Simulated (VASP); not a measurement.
# Tl: molecular dynamics, part 2 of 3

What do the atoms of Tl do when heated? The start is a computed cell from the Materials Project.

VASP 6.6.1; LDA; plane waves and PAW (Tl).

So far. Step 2 (Relax the host): The run ended after 11 ionic steps, 0.195 eV below its first step, once forces and stress met EDIFFG = -0.02. Step 3 (Relax the host again, on a new basis): The start already met the threshold, so nothing moved.

### 4. Molecular dynamics

System of this step: Tl. Symmetry: P6_3/mmc, No. 194, hexagonal system. Conventional cell: a = 3.278 Å, b = 3.278 Å, c = 11.793 Å, α = 90.00°, β = 90.00°, γ = 120.00°. Tl has 12 Tl at 3.28 to 3.50 Å nearest. Nearest to Tl lie 12 Tl at 3.28 to 3.50 Å.

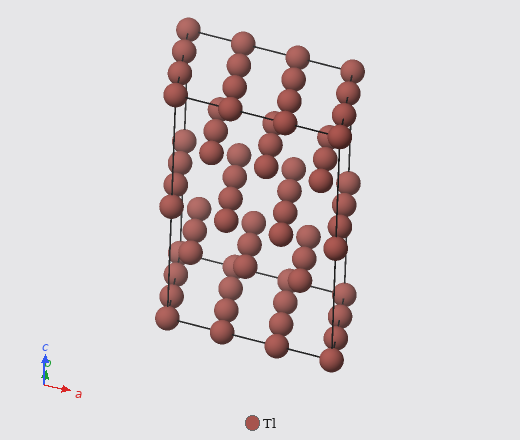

The cell of this step (thallium brown). Some periodic images of atoms are drawn too.

Few k-points, a looser threshold and, at fixed cell, a modest cutoff make many steps affordable, at some cost in the accuracy of forces and more in that of pressure. The electronic smearing is set to the highest ionic temperature of the stage, and to no less than 300 K.

File INCAR:

```
SYSTEM = Tl
PREC = Normal
ENCUT = 220
EDIFF = 1E-04
NELM = 120
ISMEAR = -1
SIGMA = 0.0603
LREAL = Auto
ALGO = VeryFast
GGA = CA
NBANDS = 80
LWAVE = .FALSE.
LCHARG = .FALSE.
KPAR = 4
LASPH = .TRUE.
IBRION = 0
NSW = 120
POTIM = 2
TEBEG = 700
TEEND = 700
ISYM = 0
ISIF = 2
NELMIN = 4
MAXMIX = 40
NBLOCK = 1
RANDOM_SEED = 769862 0 0
NWRITE = 1
MDALGO = 1
ANDERSEN_PROB = 0.1
```

File POSCAR:

```
Tl
1.0
    9.8347666779      0.0000000000      0.0000000000
   -4.9173833388      8.5171577829      0.0000000000
    0.0000000000      0.0000000000     11.7927473791
Tl
36
Direct
    0.2222222222      0.1111111111      0.7500000000
    0.2222222222      0.4444444444      0.7500000000
    0.2222222222      0.7777777778      0.7500000000
    0.5555555556      0.1111111111      0.7500000000
    0.5555555556      0.4444444444      0.7500000000
    0.5555555556      0.7777777778      0.7500000000
    0.8888888889      0.1111111111      0.7500000000
    0.8888888889      0.4444444444      0.7500000000
    0.8888888889      0.7777777778      0.7500000000
    0.0000000000      0.0000000000      0.5000000000
    0.0000000000      0.3333333333      0.5000000000
    0.0000000000      0.6666666667      0.5000000000
    0.3333333333      0.0000000000      0.5000000000
    0.3333333333      0.3333333333      0.5000000000
    0.3333333333      0.6666666667      0.5000000000
    0.6666666667      0.0000000000      0.5000000000
    0.6666666667      0.3333333333      0.5000000000
    0.6666666667      0.6666666667      0.5000000000
    0.1111111111      0.2222222222      0.2500000000
    0.1111111111      0.5555555556      0.2500000000
    0.1111111111      0.8888888889      0.2500000000
    0.4444444444      0.2222222222      0.2500000000
    0.4444444444      0.5555555556      0.2500000000
    0.4444444444      0.8888888889      0.2500000000
    0.7777777778      0.2222222222      0.2500000000
    0.7777777778      0.5555555556      0.2500000000
    0.7777777778      0.8888888889      0.2500000000
    0.0000000000      0.0000000000      0.0000000000
    0.0000000000      0.3333333333      0.0000000000
    0.0000000000      0.6666666667      0.0000000000
    0.3333333333      0.0000000000      0.0000000000
    0.3333333333      0.3333333333      0.0000000000
    0.3333333333      0.6666666667      0.0000000000
    0.6666666667      0.0000000000      0.0000000000
    0.6666666667      0.3333333333      0.0000000000
    0.6666666667      0.6666666667      0.0000000000
```

File KPOINTS:

```
Automatic mesh
0
Gamma
2 2 2
0 0 0
```

Potentials, in the order of the species: Tl (LDA family, release 64).

Started as:

```
$ mpirun -np 4 vasp_std
```

Output:

```text
[banner, memory and clock lines left out]
running    4 mpi-ranks, on    1 nodes
 distrk:  each k-point on    1 cores,    4 groups
 distr:  one band on    1 cores,    1 groups

 POSCAR found type information on POSCAR Tl
 POSCAR found :  1 types and      36 ions
 LDA part: xc-table for (Slater(with rela. corr.)+CA(PZ))
 , standard interpolation
 POSCAR, INCAR and KPOINTS ok, starting setup
 FFT: planning ... GRIDC
 FFT: planning ... GRID_SOFT
 FFT: planning ... GRID
 WAVECAR not read
 prediction of wavefunctions initialized - no I/O
 entering main loop
       N       E                     dE             d eps       ncg     rms          rms(c)
RMM:   1     0.467667740494E+03    0.46767E+03   -0.12058E+04   640   0.406E+02
RMM:   2     0.551310734714E+02   -0.41254E+03   -0.39438E+03   640   0.112E+02
RMM:   3    -0.451532996306E+02   -0.10028E+03   -0.98359E+02   640   0.594E+01
RMM:   4    -0.830943242979E+02   -0.37941E+02   -0.30864E+02   640   0.384E+01
RMM:   5    -0.976860189802E+02   -0.14592E+02   -0.10760E+02   640   0.195E+01
RMM:   6    -0.102878235648E+03   -0.51922E+01   -0.42587E+01   640   0.136E+01
RMM:   7    -0.104793384261E+03   -0.19151E+01   -0.17809E+01   640   0.757E+00
RMM:   8    -0.105677087164E+03   -0.88370E+00   -0.78328E+00   640   0.551E+00
RMM:   9    -0.106348776298E+03   -0.67169E+00   -0.64507E+00  1542   0.324E+00
RMM:  10    -0.106440027200E+03   -0.91251E-01   -0.72024E-01  1548   0.111E+00
RMM:  11    -0.106458131459E+03   -0.18104E-01   -0.12742E-01  1603   0.393E-01
RMM:  12    -0.106462581508E+03   -0.44500E-02   -0.42845E-02  1300   0.123E-01    0.377E+00
RMM:  13    -0.105919954393E+03    0.54263E+00   -0.56830E-02  1297   0.500E-01    0.229E+00
RMM:  14    -0.105586713968E+03    0.33324E+00   -0.22297E-01  1517   0.100E+00    0.161E-01
RMM:  15    -0.105589743137E+03   -0.30292E-02   -0.10718E-02  1514   0.298E-01    0.105E-01
RMM:  16    -0.105590467660E+03   -0.72452E-03   -0.29682E-03  1377   0.114E-01    0.252E-02
RMM:  17    -0.105590537863E+03   -0.70203E-04   -0.61167E-04  1099   0.553E-02
      1 T=   700. E= -.10242365E+03 F= -.10559054E+03 E0= -.10545243E+03  EK= 0.31669E+01 SP= 0.00E+00 SK= 0.00E+00
 bond charge predicted
       N       E                     dE             d eps       ncg     rms          rms(c)
RMM:   1    -0.105587419265E+03    0.30484E-02   -0.12133E-01  1280   0.836E-01    0.851E-02
RMM:   2    -0.105589456601E+03   -0.20373E-02   -0.24992E-02  1282   0.301E-01    0.275E-02
RMM:   3    -0.105589985512E+03   -0.52891E-03   -0.55918E-03  1643   0.146E-01    0.208E-02
RMM:   4    -0.105589996040E+03   -0.10529E-04   -0.57433E-04   975   0.491E-02
      2 T=   579. E= -.10297240E+03 F= -.10559000E+03 E0= -.10545192E+03  EK= 0.26176E+01 SP= 0.00E+00 SK= 0.00E+00
[... from here on, the cycles between the ionic steps are left out ...]
      3 T=   507. E= -.10329378E+03 F= -.10558787E+03 E0= -.10544989E+03  EK= 0.22941E+01 SP= 0.00E+00 SK= 0.00E+00
      5 T=   524. E= -.10321172E+03 F= -.10558080E+03 E0= -.10544314E+03  EK= 0.23691E+01 SP= 0.00E+00 SK= 0.00E+00
      7 T=   503. E= -.10329726E+03 F= -.10557253E+03 E0= -.10543532E+03  EK= 0.22753E+01 SP= 0.00E+00 SK= 0.00E+00
      9 T=   667. E= -.10254614E+03 F= -.10556172E+03 E0= -.10542517E+03  EK= 0.30156E+01 SP= 0.00E+00 SK= 0.00E+00
     11 T=   668. E= -.10252405E+03 F= -.10554400E+03 E0= -.10540820E+03  EK= 0.30200E+01 SP= 0.00E+00 SK= 0.00E+00
     13 T=   692. E= -.10239320E+03 F= -.10552291E+03 E0= -.10538808E+03  EK= 0.31297E+01 SP= 0.00E+00 SK= 0.00E+00
     15 T=   636. E= -.10261984E+03 F= -.10549826E+03 E0= -.10536438E+03  EK= 0.28784E+01 SP= 0.00E+00 SK= 0.00E+00
     17 T=   658. E= -.10248886E+03 F= -.10546663E+03 E0= -.10533388E+03  EK= 0.29778E+01 SP= 0.00E+00 SK= 0.00E+00
     19 T=   583. E= -.10279225E+03 F= -.10542944E+03 E0= -.10529789E+03  EK= 0.26372E+01 SP= 0.00E+00 SK= 0.00E+00
     21 T=   595. E= -.10270098E+03 F= -.10539248E+03 E0= -.10526209E+03  EK= 0.26915E+01 SP= 0.00E+00 SK= 0.00E+00
     23 T=   706. E= -.10216842E+03 F= -.10536031E+03 E0= -.10523144E+03  EK= 0.31919E+01 SP= 0.00E+00 SK= 0.00E+00
     25 T=   658. E= -.10234272E+03 F= -.10531934E+03 E0= -.10519242E+03  EK= 0.29766E+01 SP= 0.00E+00 SK= 0.00E+00
     27 T=   686. E= -.10216619E+03 F= -.10526901E+03 E0= -.10514422E+03  EK= 0.31028E+01 SP= 0.00E+00 SK= 0.00E+00
     29 T=   665. E= -.10221053E+03 F= -.10521754E+03 E0= -.10509486E+03  EK= 0.30070E+01 SP= 0.00E+00 SK= 0.00E+00
     31 T=   611. E= -.10241517E+03 F= -.10517791E+03 E0= -.10505733E+03  EK= 0.27627E+01 SP= 0.00E+00 SK= 0.00E+00
     33 T=   583. E= -.10250423E+03 F= -.10514055E+03 E0= -.10502195E+03  EK= 0.26363E+01 SP= 0.00E+00 SK= 0.00E+00
     35 T=   656. E= -.10214558E+03 F= -.10511336E+03 E0= -.10499621E+03  EK= 0.29678E+01 SP= 0.00E+00 SK= 0.00E+00
     37 T=   562. E= -.10254067E+03 F= -.10508141E+03 E0= -.10496551E+03  EK= 0.25407E+01 SP= 0.00E+00 SK= 0.00E+00
     39 T=   622. E= -.10225160E+03 F= -.10506373E+03 E0= -.10494937E+03  EK= 0.28121E+01 SP= 0.00E+00 SK= 0.00E+00
     41 T=   646. E= -.10211997E+03 F= -.10504272E+03 E0= -.10493027E+03  EK= 0.29228E+01 SP= 0.00E+00 SK= 0.00E+00
     43 T=   612. E= -.10225565E+03 F= -.10502331E+03 E0= -.10491225E+03  EK= 0.27677E+01 SP= 0.00E+00 SK= 0.00E+00
     45 T=   595. E= -.10232070E+03 F= -.10501137E+03 E0= -.10490089E+03  EK= 0.26907E+01 SP= 0.00E+00 SK= 0.00E+00
     47 T=   683. E= -.10191001E+03 F= -.10499959E+03 E0= -.10488927E+03  EK= 0.30896E+01 SP= 0.00E+00 SK= 0.00E+00
     49 T=   684. E= -.10188679E+03 F= -.10498175E+03 E0= -.10487140E+03  EK= 0.30950E+01 SP= 0.00E+00 SK= 0.00E+00
     51 T=   841. E= -.10115803E+03 F= -.10496366E+03 E0= -.10485253E+03  EK= 0.38056E+01 SP= 0.00E+00 SK= 0.00E+00
     53 T=   809. E= -.10127287E+03 F= -.10493329E+03 E0= -.10482191E+03  EK= 0.36604E+01 SP= 0.00E+00 SK= 0.00E+00
     55 T=   729. E= -.10159407E+03 F= -.10489259E+03 E0= -.10478088E+03  EK= 0.32985E+01 SP= 0.00E+00 SK= 0.00E+00
     57 T=   720. E= -.10161032E+03 F= -.10486861E+03 E0= -.10475631E+03  EK= 0.32583E+01 SP= 0.00E+00 SK= 0.00E+00
     59 T=   704. E= -.10165829E+03 F= -.10484434E+03 E0= -.10473145E+03  EK= 0.31860E+01 SP= 0.00E+00 SK= 0.00E+00
     61 T=   564. E= -.10229411E+03 F= -.10484475E+03 E0= -.10473076E+03  EK= 0.25506E+01 SP= 0.00E+00 SK= 0.00E+00
     63 T=   588. E= -.10219223E+03 F= -.10485079E+03 E0= -.10473574E+03  EK= 0.26586E+01 SP= 0.00E+00 SK= 0.00E+00
     65 T=   635. E= -.10197002E+03 F= -.10484308E+03 E0= -.10472689E+03  EK= 0.28731E+01 SP= 0.00E+00 SK= 0.00E+00
     67 T=   667. E= -.10181604E+03 F= -.10483493E+03 E0= -.10471790E+03  EK= 0.30189E+01 SP= 0.00E+00 SK= 0.00E+00
     69 T=   698. E= -.10167043E+03 F= -.10482609E+03 E0= -.10470862E+03  EK= 0.31557E+01 SP= 0.00E+00 SK= 0.00E+00
     71 T=   673. E= -.10177715E+03 F= -.10482038E+03 E0= -.10470307E+03  EK= 0.30432E+01 SP= 0.00E+00 SK= 0.00E+00
     73 T=   795. E= -.10121414E+03 F= -.10481065E+03 E0= -.10469405E+03  EK= 0.35965E+01 SP= 0.00E+00 SK= 0.00E+00
     75 T=   754. E= -.10138388E+03 F= -.10479475E+03 E0= -.10467903E+03  EK= 0.34109E+01 SP= 0.00E+00 SK= 0.00E+00
     77 T=   710. E= -.10154695E+03 F= -.10476123E+03 E0= -.10464659E+03  EK= 0.32143E+01 SP= 0.00E+00 SK= 0.00E+00
     79 T=   769. E= -.10123992E+03 F= -.10471721E+03 E0= -.10460385E+03  EK= 0.34773E+01 SP= 0.00E+00 SK= 0.00E+00
     81 T=   763. E= -.10121604E+03 F= -.10466733E+03 E0= -.10455535E+03  EK= 0.34513E+01 SP= 0.00E+00 SK= 0.00E+00
     83 T=   619. E= -.10183503E+03 F= -.10463507E+03 E0= -.10452393E+03  EK= 0.28000E+01 SP= 0.00E+00 SK= 0.00E+00
     85 T=   607. E= -.10185422E+03 F= -.10460035E+03 E0= -.10449001E+03  EK= 0.27461E+01 SP= 0.00E+00 SK= 0.00E+00
     87 T=   564. E= -.10201485E+03 F= -.10456545E+03 E0= -.10445599E+03  EK= 0.25506E+01 SP= 0.00E+00 SK= 0.00E+00
     89 T=   555. E= -.10201984E+03 F= -.10452946E+03 E0= -.10442106E+03  EK= 0.25096E+01 SP= 0.00E+00 SK= 0.00E+00
     91 T=   532. E= -.10209774E+03 F= -.10450428E+03 E0= -.10439720E+03  EK= 0.24065E+01 SP= 0.00E+00 SK= 0.00E+00
     93 T=   563. E= -.10193995E+03 F= -.10448653E+03 E0= -.10438024E+03  EK= 0.25466E+01 SP= 0.00E+00 SK= 0.00E+00
     95 T=   781. E= -.10095006E+03 F= -.10448240E+03 E0= -.10437635E+03  EK= 0.35323E+01 SP= 0.00E+00 SK= 0.00E+00
     97 T=   684. E= -.10137421E+03 F= -.10446648E+03 E0= -.10436051E+03  EK= 0.30923E+01 SP= 0.00E+00 SK= 0.00E+00
     99 T=   678. E= -.10137736E+03 F= -.10444692E+03 E0= -.10434090E+03  EK= 0.30696E+01 SP= 0.00E+00 SK= 0.00E+00
    101 T=   649. E= -.10149374E+03 F= -.10443128E+03 E0= -.10432489E+03  EK= 0.29375E+01 SP= 0.00E+00 SK= 0.00E+00
    103 T=   617. E= -.10162427E+03 F= -.10441391E+03 E0= -.10430687E+03  EK= 0.27896E+01 SP= 0.00E+00 SK= 0.00E+00
    105 T=   646. E= -.10149008E+03 F= -.10441270E+03 E0= -.10430478E+03  EK= 0.29226E+01 SP= 0.00E+00 SK= 0.00E+00
    107 T=   762. E= -.10096654E+03 F= -.10441605E+03 E0= -.10430790E+03  EK= 0.34495E+01 SP= 0.00E+00 SK= 0.00E+00
    109 T=   741. E= -.10106011E+03 F= -.10441424E+03 E0= -.10430598E+03  EK= 0.33541E+01 SP= 0.00E+00 SK= 0.00E+00
    111 T=   731. E= -.10109911E+03 F= -.10440784E+03 E0= -.10429979E+03  EK= 0.33087E+01 SP= 0.00E+00 SK= 0.00E+00
    113 T=   730. E= -.10108740E+03 F= -.10439201E+03 E0= -.10428422E+03  EK= 0.33046E+01 SP= 0.00E+00 SK= 0.00E+00
    115 T=   631. E= -.10152253E+03 F= -.10437788E+03 E0= -.10427061E+03  EK= 0.28554E+01 SP= 0.00E+00 SK= 0.00E+00
    117 T=   669. E= -.10133624E+03 F= -.10436463E+03 E0= -.10425732E+03  EK= 0.30284E+01 SP= 0.00E+00 SK= 0.00E+00
    119 T=   645. E= -.10143484E+03 F= -.10435286E+03 E0= -.10424535E+03  EK= 0.29180E+01 SP= 0.00E+00 SK= 0.00E+00
 bond charge predicted
 prediction of wavefunctions
       N       E                     dE             d eps       ncg     rms          rms(c)
RMM:   1    -0.104350055280E+03    0.28002E-02   -0.18900E-02  1280   0.333E-01    0.336E-02
RMM:   2    -0.104350367533E+03   -0.31225E-03   -0.38247E-03  1296   0.119E-01    0.108E-02
RMM:   3    -0.104350438684E+03   -0.71150E-04   -0.78155E-04  1227   0.565E-02    0.580E-03
RMM:   4    -0.104350445971E+03   -0.72870E-05   -0.11113E-04   820   0.248E-02
    120 T=   650. E= -.10141033E+03 F= -.10435045E+03 E0= -.10424290E+03  EK= 0.29401E+01 SP= 0.00E+00 SK= 0.00E+00
 bond charge predicted
 prediction of wavefunctions
 wavefunctions rotated
```

The job ended after 27 min (4 MPI ranks of AMD EPYC 7R43, shared host; peak memory 1.8 GiB).

OUTCAR, selected parts (step 4):

```text
 Found      8 irreducible k-points:

   k-points           NKPTS =      8   k-points in BZ     NKDIM =      8   number of bands    NBANDS=     80

   dimension x,y,z NGX =    36 NGY =   36 NGZ =   48
   dimension x,y,z NGXF=    72 NGYF=   72 NGZF=   96

   ENCUT  =  220.0 eV  16.17 Ry    4.02 a.u.  11.89 11.89 14.26*2*pi/ulx,y,z

   NELECT =     108.0000    total number of electrons

 E-fermi :   4.8240

 k-point     1 :       0.0000    0.0000    0.0000
  band No.  band energies     occupation
    ...
     50       4.3921      1.99845
     51       4.5185      1.98747
     52       4.6142      1.94019
     53       4.6416      1.90735
     54       4.8563      0.73871
     55       4.9054      0.41172
     56       4.9534      0.20933
     57       5.0282      0.06550
     58       5.1373      0.01102
     59       5.1926      0.00442
    ...

 k-point     2 :       0.5000    0.0000    0.0000
  band No.  band energies     occupation
    ...
     52       4.2846      1.99974
     53       4.3635      1.99904
     54       4.4111      1.99788
     55       4.4999      1.99078
     56       4.5770      1.96727
     57       5.5874      0.00001
     58       5.6756      0.00000
     59       5.7978      0.00000
     60       5.9067      0.00000
     61       5.9949      0.00000
    ...

  Total       11.0327356      9.4147739     -8.0158891      0.4880885     -0.1124490      0.5607006
  in kB       17.8945196     15.2702705    -13.0013526      0.7916540     -0.1823863      0.9094271
  external PRESSURE =       6.7211458 kB  Pullay stress =       0.0000000 kB

  energy-cutoff  :      220.00
  volume of cell :      987.81
      direct lattice vectors                 reciprocal lattice vectors
     9.834766678  0.000000000  0.000000000     0.101680094  0.058705030  0.000000000
    -4.917383339  8.517157783  0.000000000     0.000000000  0.117410059  0.000000000
     0.000000000  0.000000000 11.792747379     0.000000000  0.000000000  0.084797882

 POSITION                                       TOTAL-FORCE (eV/Angst)
 -----------------------------------------------------------------------------------
      1.53599      0.79095      8.78711        -0.115394      0.205692     -0.061881
      0.04166      3.76947      8.74755         0.144890      0.034391      0.302866
     -1.79494      6.54173      8.75912         0.184734     -0.002721      0.306796
      4.80315      0.96266      8.82916         0.043067     -0.214085      0.119447
      3.21111      3.71721      8.69504         0.185374      0.027417      0.365746
      1.52891      6.56949      8.71940         0.119793      0.347171      0.105545
      8.05511      1.21692      8.83625         0.268569     -1.061273      0.198602
      6.59456      3.70078      8.81029        -0.453263      0.647453      0.012322
      4.86658      6.48597      8.74463        -0.278424      0.032643      0.080515
     -4.76427      8.48517      5.83225        -0.062337      0.085010      0.304760
     -1.34261      2.74856      6.01317        -0.167538      0.012298     -0.239821
     -3.23730      5.61710      5.85802        -0.231314     -0.092884      0.043162
     -1.48960      8.47811      6.01230        -0.052975      0.101281     -0.190068
      1.84391      3.03412      5.93027        -0.694004     -0.591039     -0.257991
     -0.08640      5.65230      5.92038         0.158870      0.191765     -0.137439
      6.66155      0.10979      5.83059        -0.066993     -0.157625      0.085065
      4.81192      2.94387      5.85053         0.785208     -0.148422      0.359995
      3.18530      5.73421      5.83122         0.164240      0.584673     -0.046037
     -0.01984      2.04233      2.85187         0.095596      0.151485     -0.092159
     -1.68828      4.84366      3.10578         0.039987      0.097317      0.016057
     -3.56281      7.76455      3.08768         1.043390     -0.024070     -0.149542
      3.50159      2.02447      3.09379        -0.507109     -0.582612     -0.285947
      1.73812      4.83697      2.81248        -0.085623     -0.347629      0.230039
      0.07432      7.50553      2.86968        -0.187303      0.298979      0.058002
      6.65405      1.97603      3.25727         0.167111     -0.236124     -0.270529
      4.93380      4.69088      3.06466         0.194641      0.216729     -0.190120
      3.41053      7.45771      2.86047        -0.618445      0.343746     -0.131799
     -4.72687      8.49438     11.66430        -0.641948      0.119623     -0.027963
      8.12878      2.87804     11.73614        -0.362454     -0.716250      0.054485
      6.50487      5.70845      0.34247        -0.033304     -0.010204     -0.151202
      3.25650      0.03395      0.11014         0.332389     -0.151104      0.061292
      1.71499      2.84305     11.77271         0.046184     -0.376282     -0.081968
     -0.06711      5.27504      0.22268        -0.108738      0.860263     -0.255978
      1.49298      8.29384     11.68679         0.106608      0.274128     -0.005105
      4.84585      2.91279     11.75570         0.268910     -0.051099     -0.031041
      3.14466      5.68591     11.65670         0.337854      0.139951     -0.114852
 -----------------------------------------------------------------------------------
    total drift:                                0.020247      0.008595     -0.016745

  FREE ENERGIE OF THE ION-ELECTRON SYSTEM (eV)
  ---------------------------------------------------
  free  energy   TOTEN  =      -104.3504459708 eV

  energy  without entropy=     -104.1353470004  energy(sigma->0) =     -104.24289649

[... 7 further parts left out ...]
```

(Continued in part 3 of 3.)

[Lines on the potential files, build, host, timing and source positions are cut from VASP's logs without a mark.]

[Logs are printed without paths, hosts, clocks, repeated set-up lines and the standing remarks that a program may print on its own settings, such as how far it seeks lower states.]

[Hosts, paths, dates, database ids (printed as entryN), source tags and the programs' standing remarks are cut or masked in the printed files.]

[Runs that stopped without an error message from VASP are left out.]
